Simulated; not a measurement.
**BeMgH (doublet): one geometry, many settings at distance Mg2–H3 = 1.724 Å**

Aim: run BeMgH (doublet) at one geometry under a spread of methods and options, and see what each costs and gives.

Computed with an electronic-structure code, Gaussian basis. Level: the settings change from run to run.

33 further runs of the same task are left out: 12 for a known fault of the program, 14 that didn't finish, 7 set aside as unsound or not needed.

## Step 1: What is computed

The geometry derives from a PBE0/def2-TZVP stationary point (not a proven minimum). One bond is set to the value named and the two fragments are kept rigid.

3 atoms, charge 0, spin multiplicity 2.

Atoms are counted from 1 here; the program's logs count them from 0.

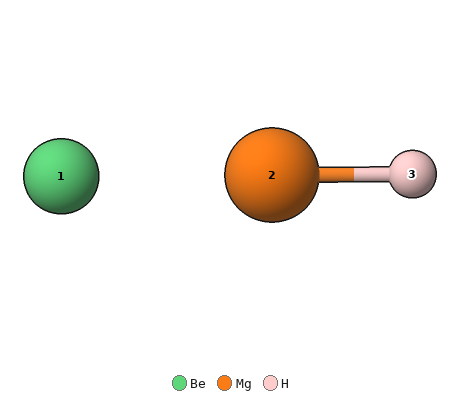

The structure; beryllium green, magnesium orange, hydrogen pink; atoms are numbered from 1 in the order of the file.

## Step 2: MP2 on ROHF/cc-pVDZ

Input file in.yaml:

```yaml
crystal:
  periodic: [false, false, false]
  atoms:
    - {symbol: Be, position_ang: [0.000000, 0.000000, 2.297743]}
    - {symbol: Mg, position_ang: [0.000000, 0.000000, -0.286971]}
    - {symbol: H, position_ang: [0.000000, 0.000000, -2.010772]}
basis:
  gaussian: {orbitals: cc-pVDZ, fitting: {mean_field: def2-universal-jkfit}}
magnetization: {spin_polarized: false, initial_magnetization: 1}
correlation: {method: mp2, electrons: valence}
```

Started as:

```console
$ dft run in.yaml --threads 1 --pin off --events-out ev --progress --plain --max-ram 2393MiB
```

Standard output:

```text
Functional definition: HF
  name "HF"
  cite "Fock, Z. Phys. 61, 126 (1930) doi:10.1007/BF01340294"
  parent pbe
  exchange = exact_x
  correlation = 0
181 factors; integrals over basis functions are off by at most 4.8e-1 eV
mean field evaluation 1: about -5842.1534 eV, gradient 6.2e0 eV
mean field evaluation 2: about -5842.9149 eV, gradient 2.8e0 eV
mean field evaluation 4: about -5843.3711 eV, gradient 8.7e-1 eV
mean field evaluation 8: about -5840.5422 eV, gradient 8.7e0 eV
mean field evaluation 16: about -5843.2306 eV, gradient 2.6e0 eV
mean field evaluation 32: about -5842.2485 eV, gradient 2.4e-4 eV
mean field -5843.41171071 eV, -214.7414195619 hartree, gradient 6.1e-6 eV, S^2 0.750000; 7 other end points of the search recorded, 0 dependent functions left out
mean field evaluation 64: about -5843.1760 eV, gradient 3.4e0 eV
1 core orbitals not correlated: weight in the atoms' cores, before any rotation towards them, 1.000 or more for the frozen orbitals, at most 0.000 for the correlated occupied ones
reference -5843.41171071 eV, -214.7414195619 hartree; 8, 7 occupied and 28, 29 virtual orbitals, 181 factors
second order -1.57127155 eV of doubles, -0.02056107 eV of singles
Total energy: -5845.00354333 eV, -214.7999183318 hartree
```

Wall time 0.49 s (1 thread of AMD EPYC 7B13, shared host).

## Step 3: CASSCF(1,9)/6-31G

in.yaml, as its differences from that of step 2:

```diff
@@ -7,4 +7,4 @@
 basis:
-  gaussian: {orbitals: cc-pVDZ, fitting: {mean_field: def2-universal-jkfit}}
+  gaussian: {orbitals: 6-31G}
 magnetization: {spin_polarized: false, initial_magnetization: 1}
-correlation: {method: mp2, electrons: valence}
+correlation: {active_space: {window: {electrons: 1, orbitals: 9}, states: [{multiplicity: 2, weights: [1, 1]}], root: 1}}
```

Same command.

Standard output:

```text
Functional definition: HF
  name "HF"
  cite "Fock, Z. Phys. 61, 126 (1930) doi:10.1007/BF01340294"
  parent pbe
  exchange = exact_x
  correlation = 0
494 factors; integrals over basis functions are off by at most 1.5e-7 eV
mean field evaluation 1: about -5841.4682 eV, gradient 5.8e0 eV
mean field evaluation 2: about -5841.4960 eV, gradient 5.9e0 eV
mean field evaluation 4: about -5842.5943 eV, gradient 1.8e0 eV
mean field evaluation 8: about -5842.8162 eV, gradient 3.4e-3 eV
mean field evaluation 16: about -5841.5983 eV, gradient 9.7e-2 eV
mean field evaluation 32: about -5842.1816 eV, gradient 2.0e0 eV
mean field -5842.81616943 eV, -214.7195338234 hartree, gradient 1.7e-6 eV, S^2 0.750000; 7 other end points of the search recorded, 0 dependent functions left out
reference -5842.81616943 eV, -214.7195338234 hartree; 9, 8 occupied and 15, 16 virtual orbitals, 494 factors
state -5842.72544505 eV, -214.7161997642 hartree
state -5841.53811259 eV, -214.6725661008 hartree
Total energy: -5841.53811259 eV, -214.6725661008 hartree
```

Run time: 0.67 s. Hardware: 1 thread of AMD EPYC 7B13, shared host.

From the report: 9 determinants; active occupations (of the averaged states) 0.50, 0.50, 0.00, 0.00, 0.00, 0.00, 0.00, 0.00, 0.00.

## Step 4: CCSD on UHF/6-31G*

Input file in.yaml:

```yaml
crystal:
  periodic: [false, false, false]
  atoms:
    - {symbol: Be, position_ang: [0.000000, 0.000000, 2.297743]}
    - {symbol: Mg, position_ang: [0.000000, 0.000000, -0.286971]}
    - {symbol: H, position_ang: [0.000000, 0.000000, -2.010772]}
basis:
  gaussian: {orbitals: "6-31G*"}
magnetization: {spin_polarized: true, initial_magnetization: 1}
correlation: {method: ccsd, electrons: outside_noble_gas}
accuracy: high
scf: {lower_state_search: off}
```

Same command.

Standard output:

```text
Functional definition: HF
  name "HF"
  cite "Fock, Z. Phys. 61, 126 (1930) doi:10.1007/BF01340294"
  parent pbe
  exchange = exact_x
  correlation = 0
these checks for a lower state are left out or cut short: stability, starts, cluster_reference, orbital_swaps, neighbouring_geometries, increment
629 factors; integrals over basis functions are off by at most 3.1e-9 eV
mean field evaluation 1: about -5841.4975 eV, gradient 5.7e0 eV
mean field evaluation 2: about -5841.5476 eV, gradient 5.8e0 eV
mean field evaluation 4: about -5842.7677 eV, gradient 1.9e0 eV
mean field evaluation 8: about -5843.0147 eV, gradient 1.8e-1 eV
mean field evaluation 16: about -5843.0164 eV, gradient 2.4e-8 eV
mean field -5843.01638896 eV, -214.7268917555 hartree, gradient 2.7e-8 eV, S^2 0.767156; 0 other end points of the search recorded, 0 dependent functions left out
6 core orbitals not correlated: weight in the atoms' cores, before any rotation towards them, 1.000 or more for the frozen orbitals, at most 0.000 for the correlated occupied ones
reference -5843.01638896 eV, -214.7268917555 hartree; 3, 2 occupied and 27, 28 virtual orbitals, 629 factors
second order -1.22996121 eV of doubles, -0.00000000 eV of singles
cycle   1  -1.57038412 eV  change   -3.4e-1 eV  update   6.9e-2
cycle   2  -1.78789503 eV  change   -2.2e-1 eV  update   3.5e-2
cycle   3  -1.81081104 eV  change   -2.3e-2 eV  update   1.4e-2
cycle   4  -1.82024832 eV  change   -9.4e-3 eV  update   6.8e-3
cycle   5  -1.82433215 eV  change   -4.1e-3 eV  update   3.7e-3
cycle   6  -1.82424464 eV  change    8.8e-5 eV  update   1.5e-3
cycle   7  -1.82459963 eV  change   -3.5e-4 eV  update   7.1e-4
cycle   8  -1.82500062 eV  change   -4.0e-4 eV  update   2.8e-4
cycle   9  -1.82485096 eV  change    1.5e-4 eV  update   1.1e-4
cycle  10  -1.82484516 eV  change    5.8e-6 eV  update   4.7e-5
cycle  11  -1.82483528 eV  change    9.9e-6 eV  update   2.2e-5
cycle  12  -1.82484708 eV  change   -1.2e-5 eV  update   8.4e-6
cycle  13  -1.82484887 eV  change   -1.8e-6 eV  update   3.1e-6
cycle  14  -1.82484650 eV  change    2.4e-6 eV  update   1.4e-6
cycle  15  -1.82484588 eV  change    6.2e-7 eV  update   4.7e-7
cycle  16  -1.82484596 eV  change   -8.1e-8 eV  update   2.2e-7
cycle  17  -1.82484608 eV  change   -1.2e-7 eV  update   1.0e-7
cycle  18  -1.82484609 eV  change   -6.4e-9 eV  update   5.5e-8
cycle  19  -1.82484609 eV  change   -9.2e-9 eV  update   3.6e-8
cycle  20  -1.82484609 eV  change   3.2e-10 eV  update   2.6e-8
cycle  21  -1.82484608 eV  change    1.2e-8 eV  update   7.2e-8
cycle  22  -1.82484610 eV  change   -1.5e-8 eV  update   3.2e-8
cycle  23  -1.82484611 eV  change   -7.8e-9 eV  update   1.1e-8
cycle  24  -1.82484611 eV  change   -4.0e-9 eV  update   4.8e-9
cycle  25  -1.82484611 eV  change  -6.3e-10 eV  update   2.0e-9
cycle  26  -1.82484611 eV  change  -4.1e-10 eV  update  8.8e-10
cycle  27  -1.82484611 eV  change  -3.6e-10 eV  update  4.0e-10
cycle  28  -1.82484611 eV  change  -2.7e-10 eV  update  1.8e-10
Total energy: -5844.84123507 eV, -214.7939536131 hartree
Checks for a lower state left out: stability, starts, cluster_reference, orbital_swaps, neighbouring_geometries, increment
```

Run time: 0.57 s. Hardware: 1 thread of AMD EPYC 7B13, shared host.

From the report: ⟨S²⟩ of the determinant 0.767 (pure doublet: 0.75); correlation -1.8248 eV; T1 0.029; largest double amplitude 0.06.

## Step 5: CCSDT(Q) on ROHF/cc-pVDZ

Input file in.yaml:

```yaml
crystal:
  periodic: [false, false, false]
  atoms:
    - {symbol: Be, position_ang: [0.000000, 0.000000, 2.297743]}
    - {symbol: Mg, position_ang: [0.000000, 0.000000, -0.286971]}
    - {symbol: H, position_ang: [0.000000, 0.000000, -2.010772]}
basis:
  gaussian: {orbitals: cc-pVDZ}
magnetization: {spin_polarized: false, initial_magnetization: 1}
correlation: {method: ccsdt_q, electrons: outside_noble_gas}
accuracy: high
```

The command is unchanged.

Standard output:

```text
Functional definition: HF
  name "HF"
  cite "Fock, Z. Phys. 61, 126 (1930) doi:10.1007/BF01340294"
  parent pbe
  exchange = exact_x
  correlation = 0
726 factors; integrals over basis functions are off by at most 3.2e-9 eV
mean field evaluation 1: about -5842.0829 eV, gradient 6.2e0 eV
mean field evaluation 2: about -5842.1273 eV, gradient 6.3e0 eV
mean field evaluation 4: about -5843.2023 eV, gradient 1.7e0 eV
mean field evaluation 8: about -5843.3677 eV, gradient 8.8e-1 eV
mean field evaluation 16: about -5843.4107 eV, gradient 1.2e-8 eV
mean field evaluation 32: about -5840.4995 eV, gradient 8.8e0 eV
mean field evaluation 64: about -5843.3118 eV, gradient 1.1e0 eV
mean field evaluation 96: about -5843.3025 eV, gradient 2.2e0 eV
mean field evaluation 128: about -5841.7259 eV, gradient 4.0e0 eV
mean field evaluation 160: about -5842.2478 eV, gradient 2.2e-2 eV
mean field evaluation 192: about -5839.6618 eV, gradient 4.6e0 eV
mean field evaluation 224: about -5839.4487 eV, gradient 1.1e-4 eV
mean field evaluation 256: about -5842.2478 eV, gradient 4.1e-3 eV
mean field evaluation 288: about -5839.4455 eV, gradient 1.1e-3 eV
mean field -5843.41072843 eV, -214.7413834639 hartree, gradient 1.4e-8 eV, S^2 0.750000; 9 other end points of the search recorded, 0 dependent functions left out
mean field evaluation 320: about -5843.4598 eV, gradient 1.6e-1 eV
mean field evaluation 352: about -5843.4456 eV, gradient 7.2e-1 eV
determinant -5843.41072843 eV, -214.7413834639 hartree, with singles and doubles -5845.56050457 eV, -214.8203862799 hartree
determinant -5842.24778766 eV, -214.6986461788 hartree, with singles and doubles -5844.57672308 eV, -214.7842329768 hartree
6 core orbitals not correlated: weight in the atoms' cores, before any rotation towards them, 1.000 or more for the frozen orbitals, at most 0.000 for the correlated occupied ones
reference -5843.41072843 eV, -214.7413834639 hartree; 3, 2 occupied and 28, 29 virtual orbitals, 726 factors
second order -1.44831027 eV of doubles, -0.02046648 eV of singles
cycle   1  -1.86398435 eV  change   -3.9e-1 eV  update   7.3e-2
cycle   2  -2.13089158 eV  change   -2.7e-1 eV  update   4.0e-2
cycle   3  -2.16583102 eV  change   -3.5e-2 eV  update   1.8e-2
cycle   4  -2.18377832 eV  change   -1.8e-2 eV  update   9.6e-3
cycle   5  -2.18672768 eV  change   -2.9e-3 eV  update   4.8e-3
cycle   6  -2.18608130 eV  change    6.5e-4 eV  update   2.1e-3
cycle   7  -2.18674222 eV  change   -6.6e-4 eV  update   1.1e-3
cycle   8  -2.18763083 eV  change   -8.9e-4 eV  update   5.6e-4
cycle   9  -2.18762978 eV  change    1.0e-6 eV  update   2.8e-4
cycle  10  -2.18749556 eV  change    1.3e-4 eV  update   1.2e-4
cycle  11  -2.18750465 eV  change   -9.1e-6 eV  update   5.4e-5
cycle  12  -2.18752207 eV  change   -1.7e-5 eV  update   2.5e-5
cycle  13  -2.18754283 eV  change   -2.1e-5 eV  update   1.1e-5
cycle  14  -2.18753865 eV  change    4.2e-6 eV  update   5.4e-6
cycle  15  -2.18753558 eV  change    3.1e-6 eV  update   2.3e-6
cycle  16  -2.18753474 eV  change    8.5e-7 eV  update   1.0e-6
cycle  17  -2.18753466 eV  change    7.4e-8 eV  update   5.2e-7
cycle  18  -2.18753497 eV  change   -3.1e-7 eV  update   2.8e-7
cycle  19  -2.18753513 eV  change   -1.5e-7 eV  update   1.3e-7
cycle  20  -2.18753515 eV  change   -2.5e-8 eV  update   7.1e-8
cycle  21  -2.18753517 eV  change   -1.3e-8 eV  update   4.2e-8
cycle  22  -2.18753518 eV  change   -1.3e-8 eV  update   3.1e-8
cycle  23  -2.18753517 eV  change    9.5e-9 eV  update   2.6e-8
cycle  24  -2.18753517 eV  change   -3.9e-9 eV  update   1.5e-8
cycle  25  -2.18753518 eV  change   -2.1e-9 eV  update   8.7e-9
cycle  26  -2.18753518 eV  change   -2.8e-9 eV  update   3.9e-9
cycle  27  -2.18753518 eV  change   -2.2e-9 eV  update   1.9e-9
cycle  28  -2.18753518 eV  change   -1.3e-9 eV  update  9.0e-10
cycle  29  -2.18753518 eV  change  -8.4e-10 eV  update  4.8e-10
cycle  30  -2.18753518 eV  change  -3.3e-10 eV  update  2.3e-10
perturbative correction -0.00136066 eV, -0.0000500033 hartree
Total energy: -5845.59962427 eV, -214.8218239023 hartree
```

Wall time 5 s (1 thread of AMD EPYC 7B13, shared host).

From the report: correlation -2.1889 eV; T1 0.044; largest double amplitude 0.06.

[end of part 1 of 2]
